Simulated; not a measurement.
Run report: Al2Ga3Sb5, single-point calculation

The run: single-point calculation of Al2Ga3Sb5 (I-4m2, 10 atoms in the cell). Method and program: DFT, PBE, dispersion d3bjatm, plane waves, PAW, no spin polarisation.

The structure was made by a generator, so it may or may not be a known phase. Figures and captions count atoms from 1; the log counts them from 0 in places.

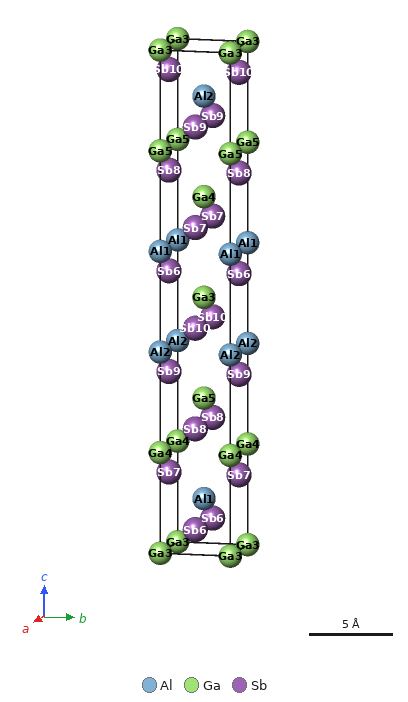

Fig. 1: The structure as given in the input (spheres-only view of the cell 2 times as large as that of the calculation, set on its symmetry axes, seen slightly off an axis; atoms are numbered from 1 in the order of the input). An atom can appear more than once, as a periodic image.

### Input
```yaml
crystal:
  lattice:
    - [-2.1991220103, 2.1991220103, 15.5423082624]
    - [2.1991220103, -2.1991220103, 15.5423082624]
    - [2.1991220103, 2.1991220103, -15.5423082624]
  atoms:
    - { symbol: Al, position: [0.6000470777, 0.6000470777, 0.0] }
    - { symbol: Al, position: [0.3999529223, 0.3999529223, 0.0] }
    - { symbol: Ga, position: [0.0, 0.0, 0.0] }
    - { symbol: Ga, position: [0.200169475, 0.200169475, 0.0] }
    - { symbol: Ga, position: [0.799830525, 0.799830525, 0.0] }
    - { symbol: Sb, position: [0.5499914935, 0.0499914935, 0.5] }
    - { symbol: Sb, position: [0.1501241522, 0.6501241522, 0.5] }
    - { symbol: Sb, position: [0.75, 0.25, 0.5] }
    - { symbol: Sb, position: [0.3498758478, 0.8498758478, 0.5] }
    - { symbol: Sb, position: [0.9500085065, 0.4500085065, 0.5] }
basis:
  ecutwfc: 420
kpoints:
  mp_grid: { grid: [12, 12, 12] }
hamiltonian:
  xc: pbe
  dispersion: d3bjatm
scf:
  occupations: { method: gaussian, width: 0.01 }
output:
  forces: true
  eigenvalues: true
  stress: true
```

Machine: 4 threads of Intel Xeon @ 2.50GHz (Skylake/Cascade Lake), 128 GiB of memory available, shared host.

Command:
```bash
dft run input.yaml --threads 4 --pin off --max-ram 8192MiB --backend cpu --events-out ev --progress --plain --runs-dir out
```

### Output
```
basis.fft_grid_basis auto: the FFT boxes are laid along the combinations [[1, 0, 1], [0, 1, 1], [0, 0, 1]] of the cell's own vectors, 4.398, 4.398 and 15.850 Å long. The dense box has 30×30×108 points. Along the cell's own vectors, as sized, it would have 108×108×108, 12.96 times as many. Of the 8 symmetry operations that the crystal satisfies within crystal.symmetry.tolerance (time reversal apart; of a slab, those that keep its plane) the dense box along the cell's own vectors carries 8, and the one as laid loses 6 of those. basis.fft_grid_basis: typed keeps the cell's own vectors: state it where this run's energies or levels are differenced outside the engine with another run's, or held beside a run that keeps those vectors.
Engine: dft, x86_64-unknown-linux-gnu
Pseudopotentials: kind: paw
Pseudopotential: Al, paw, valence charge 3, recommended cutoff 420 eV (normal), Al.paw
Pseudopotential: Ga, paw, valence charge 13, recommended cutoff 420 eV (normal), Ga.paw
Pseudopotential: Sb, paw, valence charge 15, recommended cutoff 420 eV (normal), Sb.paw
Functional definition: PBE
  parameter kappa = 0.804
  parameter beta = 0.06672455060314922
  exchange = pbe_x(kappa = kappa, mu = beta*pi^2/3)
  correlation = pbe_c(beta = beta)
Crystal: 10 atoms, lattice volume = 300.659 Å³
Basis set: ecut = 420 eV, 5963 PW (Γ), FFT grids on a1+a3, a2+a3, a3, exchange–correlation on 60×60×216 points (8 copies of the dense FFT grid, shifted against one another)
Bands: 72, of which v1, the nominal top of the filled ones, is band 60 counted from 1 (59 counted from 0)
Symmetry: 8 space group operations
Space group: I-4m2 (ITA 119), of the structure as read, at distance tolerance 6.7e-5 Å
k-points: 163 of 1728 (time reversal used)
Non-local potential: Al, projectors of the file, l = 0: 2, l = 1: 2, l = 2: 1
Non-local potential: Ga, projectors of the file, l = 0: 2, l = 1: 2, l = 2: 3, l = 3: 1
Non-local potential: Sb, projectors of the file, l = 0: 2, l = 1: 2, l = 2: 2, l = 3: 2
PAW form: soft (Blöchl's): semilocal exchange-correlation on the pseudo side does not see the compensation charge
PAW one-centre angular grid: Al, 110 points (default); XC on 64 Gauss nodes
PAW one-centre angular grid: Ga, 590 points (default); XC on 64 Gauss nodes
PAW one-centre angular grid: Sb, 590 points (default); XC on 64 Gauss nodes
Initial density: superposition of atomic densities (neutral atoms: chi_scale 0, normalization atom), corrected by the library's trained network
Initial wavefunctions: pseudopotential atomic-orbital guess
Functional: x = pbe(κ = 0.804, μ = 0.2195149727645171), c = pbe(β = 0.06672455060314922)
SCF iter   1: F=—  HF=-44851.169612 eV  |F-HF|=—  |Δ(HF+E_count)|=         —  Δρ=1.49e-3  dr2=1.45e-2  ethr=1.77e-3  ⟨swp⟩=6.8  Hψ=45040  notcnv=0  defer=35
preconditioner: auto → Resta (q_TF=auto, 2.341 Å⁻¹)  ε∞=3.3  [insulator: Δε(μ)=0.236 eV  Ē_g=11.914 eV  σ=0.010 eV  W_gap=1.00  n_scr=70 (ndim 8)  ℏωp=17.9 eV  f_vac=0.067  D(μ)=0.00/eV (n_scr^D=0)  ε∞_Penn≈3.3]
SCF iter   2: F=—  HF=-44851.161577 eV  |F-HF|=—  |Δ(HF+E_count)|=   8.04e-3  Δρ=8.78e-4  dr2=5.05e-3  ethr=1.21e-5  ⟨swp⟩=2.7  Hψ=20570  notcnv=0  defer=972
SCF iter   3: F=—  HF=-44851.162156 eV  |F-HF|=—  |Δ(HF+E_count)|=   5.79e-4  Δρ=6.43e-4  dr2=1.85e-3  ethr=4.21e-6  ⟨swp⟩=2.4  Hψ=17634  notcnv=0  defer=483
automatic band count: iteration 3 solves 69 bands in place of 72: the levels show a gap, and the empty bands left out lie too high to hold charge; the band table lists the bands solved (type scf.n_extra_bands for more)
SCF iter   4: F=—  HF=-44851.161487 eV  |F-HF|=—  |Δ(HF+E_count)|=   6.69e-4  Δρ=1.96e-4  dr2=1.60e-4  ethr=1.54e-6  ⟨swp⟩=2.0  Hψ=17451  notcnv=0  defer=483
SCF iter   5: F=—  HF=-44851.161562 eV  |F-HF|=—  |Δ(HF+E_count)|=   7.52e-5  Δρ=8.30e-5  dr2=5.81e-5  ethr=1.33e-7  ⟨swp⟩=2.0  Hψ=20544  notcnv=0  defer=483
SCF iter   6: F=—  HF=-44851.161657 eV  |F-HF|=—  |Δ(HF+E_count)|=   9.51e-5  Δρ=3.40e-5  dr2=1.87e-5  ethr=4.84e-8  ⟨swp⟩=2.0  Hψ=16475  notcnv=0  defer=483
SCF iter   7: F=—  HF=-44851.161661 eV  |F-HF|=—  |Δ(HF+E_count)|=   4.16e-6  Δρ=2.13e-5  dr2=1.77e-6  ethr=1.56e-8  ⟨swp⟩=2.0  Hψ=16373  notcnv=0  defer=483
SCF iter   8: F=-44851.161663 eV  HF=-44851.161663 eV  |F-HF|=2.75e-7  |Δ(HF+E_count)|=   1.68e-6  Δρ=4.83e-6  dr2=8.99e-8  ethr=8.33e-11  ⟨swp⟩=8.5  Hψ=51974  notcnv=0
SCF 1 converged in 8 iterations: F = -44851.161663 eV  dr2 = 8.99e-8
  greatest PAW one-centre occupation: 0.995 electrons in one spin orbital (limit 2), on the Sb atom at site 7 (counted from 0), in its partial waves of l = 2
SCF converged after 8 iterations
Free energy (F): -44851.161663 eV
Harris-Foulkes:  -44851.161663 eV  (|F-HF|=2.75e-7)
Internal energy: -44851.161663 eV  (E = F + TS)
E sigma→0 (E₀):  -44851.161663 eV
Fermi energy:    6.692182 eV
--- Per-component energies (eV) ---
  E_band       = -1261.608650
  E_kinetic    = 1423.560052
  E_local      = -16798.718913  (includes V_loc(G=0)·N_el)
  E_nonlocal   = 3109.435619
  E_hartree    = 7717.810238
  E_xc         = -974.531833
  E_vxc        = -707.363807  (∫ρ·V_xc dr)
  E_paw        = -29783.738042  (= ΣΔE_a)
  E_vpaw       = -3724.137017  (= ΣTr[D̂ρ^β])
  E_aug_tail   = -0.000365  (compensation charges beyond the density's cutoff)
  E_ewald      = -9541.986479
  E_disp       = -2.991940  (pairwise vdW)
  E_smearing   = -0.000000  (= −TS)
  E_closure    = 0.000000  (closes the sum)
  Σ components = -44851.161663   (vs F -44851.161663, Δ=0.00e0)
--- Forces (eV/Å), atoms counted from 1 ---
  atom   1  Al    -0.00000000     0.00000000     0.00112689
  atom   2  Al    -0.00000000     0.00000000    -0.00112689
  atom   3  Ga    -0.00000000     0.00000000    -0.00000000
  atom   4  Ga     0.00000000    -0.00000000    -0.00218039
  atom   5  Ga    -0.00000000     0.00000000     0.00218039
  atom   6  Sb     0.00000000     0.00000000     0.00904713
  atom   7  Sb     0.00000000     0.00000000    -0.00732499
  atom   8  Sb     0.00000000     0.00000000    -0.00000000
  atom   9  Sb     0.00000000     0.00000000     0.00732499
  atom  10  Sb     0.00000000     0.00000000    -0.00904713
  max |Σ_I F_I| component: 6.94e-17 eV/Å
--- Stress (GPa, compression-positive) ---
       -1.730051       0.000000      -0.000000
        0.000000      -1.730051       0.000000
       -0.000000       0.000000      -1.732233
  P = ⅓ Tr σ = -1.7308 GPa (-17.308 kbar)
--- Band table (eV; the first three rows and the last of 163) ---
  k-point 0: bands = ["-21.9901", "-21.9859", "-21.9859", "-21.9731", "-21.9719", "-21.8901", "-21.8900", "-21.8900", "-21.8898", "-21.8898", "-21.8896", "-21.8891", "-21.8888", "-21.8692", "-21.8692", "-21.8691", "-21.8691", "-21.8644", "-21.8637", "-21.8630", "-21.8625", "-21.8595", "-21.8594", "-21.8590", "-21.8589", "-8.2601", "-8.2561", "-8.2365", "-8.2305", "-8.2305", "-8.2216", "-8.2216", "-8.2106", "-8.2106", "-8.2042", "-8.1975", "-8.1921", "-8.1869", "-8.1837", "-8.1823", "-4.3336", "-3.9190", "-3.7430", "-2.6076", "-2.5695", "0.8914", "1.1007", "3.3689", "3.8906", "4.4193", "4.4193", "4.4335", "4.4335", "5.3993", "5.3993", "5.4980", "5.4980", "6.5569", "6.5723", "6.5723", "6.8118", "7.6000", "7.7257", "8.1907", "8.2870", "8.3625", "8.4747", "9.4151", "9.4842"]
  k-point 1: bands = ["-21.9897", "-21.9860", "-21.9860", "-21.9729", "-21.9720", "-21.8903", "-21.8900", "-21.8899", "-21.8899", "-21.8896", "-21.8892", "-21.8888", "-21.8885", "-21.8694", "-21.8694", "-21.8692", "-21.8690", "-21.8644", "-21.8637", "-21.8631", "-21.8626", "-21.8593", "-21.8591", "-21.8588", "-21.8588", "-8.2588", "-8.2551", "-8.2355", "-8.2320", "-8.2306", "-8.2235", "-8.2210", "-8.2115", "-8.2112", "-8.2037", "-8.1979", "-8.1914", "-8.1867", "-8.1840", "-8.1828", "-4.2466", "-3.8403", "-3.6681", "-2.5744", "-2.5373", "0.8617", "1.0749", "3.0463", "3.5112", "4.1571", "4.1676", "4.3546", "4.3715", "5.0795", "5.1749", "5.4079", "5.6831", "5.7423", "6.2702", "6.2772", "7.8398", "8.0659", "8.1920", "8.5982", "8.6507", "8.7522", "8.9351", "9.2513", "9.3535"]
  k-point 2: bands = ["-21.9886", "-21.9863", "-21.9862", "-21.9725", "-21.9723", "-21.8910", "-21.8903", "-21.8899", "-21.8895", "-21.8886", "-21.8883", "-21.8879", "-21.8877", "-21.8702", "-21.8700", "-21.8692", "-21.8687", "-21.8645", "-21.8639", "-21.8634", "-21.8631", "-21.8586", "-21.8585", "-21.8583", "-21.8582", "-8.2557", "-8.2532", "-8.2359", "-8.2333", "-8.2302", "-8.2282", "-8.2190", "-8.2131", "-8.2121", "-8.2027", "-8.1993", "-8.1896", "-8.1864", "-8.1849", "-8.1841", "-3.9900", "-3.6103", "-3.4509", "-2.4872", "-2.4531", "0.7683", "0.9903", "2.3916", "2.8351", "3.6845", "3.6862", "4.1311", "4.3116", "4.3118", "4.4955", "4.5670", "5.6863", "5.6898", "5.9384", "5.9721", "8.3497", "8.5010", "8.8271", "9.1800", "9.3246", "9.4831", "9.6399", "9.7440", "10.0526"]
  k-point 162: bands = ["-21.9901", "-21.9859", "-21.9859", "-21.9731", "-21.9719", "-21.8901", "-21.8900", "-21.8900", "-21.8898", "-21.8898", "-21.8896", "-21.8891", "-21.8888", "-21.8692", "-21.8692", "-21.8690", "-21.8690", "-21.8644", "-21.8637", "-21.8630", "-21.8625", "-21.8595", "-21.8594", "-21.8590", "-21.8589", "-8.2601", "-8.2561", "-8.2365", "-8.2305", "-8.2305", "-8.2216", "-8.2216", "-8.2106", "-8.2106", "-8.2042", "-8.1974", "-8.1921", "-8.1869", "-8.1837", "-8.1823", "-4.2499", "-4.1628", "-3.3317", "-3.1699", "-2.2186", "0.4528", "1.9479", "2.4216", "4.2903", "4.2903", "4.7911", "4.7911", "4.8605", "4.8605", "5.0684", "5.2421", "6.1381", "6.1381", "6.2002", "6.2002", "7.6384", "7.6842", "7.7149", "7.9668", "8.3037", "8.4797", "9.0168", "9.0836", "9.1903"]
```

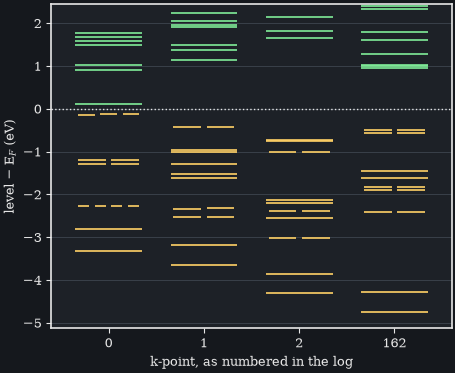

Fig. 2: Kohn–Sham levels near the Fermi level (dotted) at the few k-points that the log prints; levels within 0.02 eV of each other stand side by side. Among these points the highest filled and lowest empty levels are 0.24 eV apart, which is the gap on the mesh.

### Results in brief

```tsv
quantity	value
outcome	converged
space group (tolerance 0.01 Å)	I-4m2 (119)
electrons treated	120
free energy	−44851.1617 eV
Fermi energy	6.692 eV
gap on the k-point mesh	0.24 eV
pressure	−1.73 GPa
largest force (length of the vector)	0.009 eV/Å
wall time	82 s (CPU time 5.3 min)
peak memory	2.4 GiB
```

### Notes

Settings chosen away from the usual ones: hamiltonian.dispersion set to d3bjatm.
